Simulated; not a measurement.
# Zn on the Al site in Al₂O₃: how the atoms around it move

Zn on the Al site in Al₂O₃, a crystal with space group R3̄c: neutral, in a supercell of 80 atoms whose total spin moment was set to 1 μB. The atoms were relaxed with PBEsol.

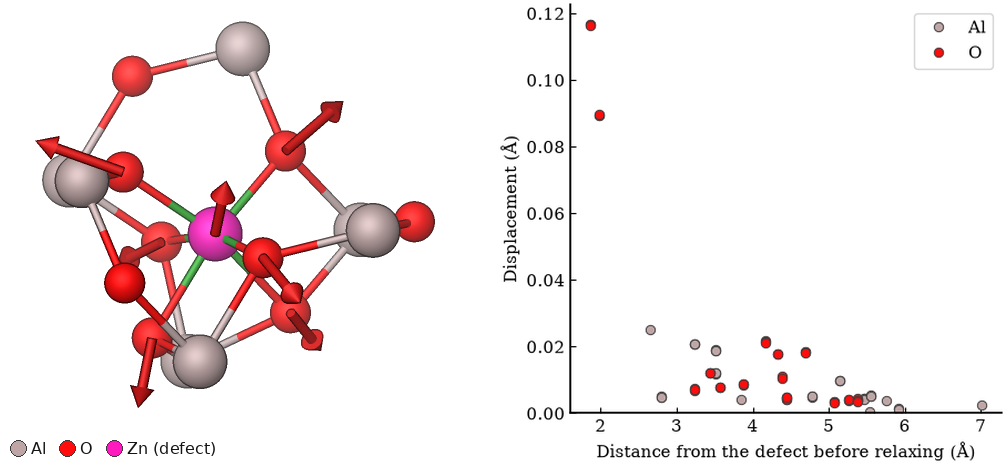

Left: the surroundings of the defect before relaxing, with arrows 13 times as long as the displacements. Right: how far each other atom moves.

The nearest neighbours of the Zn atom are six O. Their distance from it grows from 1.92 to 2.03 Å on average. The largest displacement of another atom is 0.12 Å; beyond 4.8 Å, half the shortest distance between a defect and its periodic image, no atom moves by more than 0.01 Å.

Cost of the run (relaxation of atoms, PBEsol, spin-polarised, Al31ZnO48, 80 atoms, k-mesh 1×1×1, cutoff 420 eV): 1.7 min of wall time on 4 threads of Arm Neoverse V2, shared host.
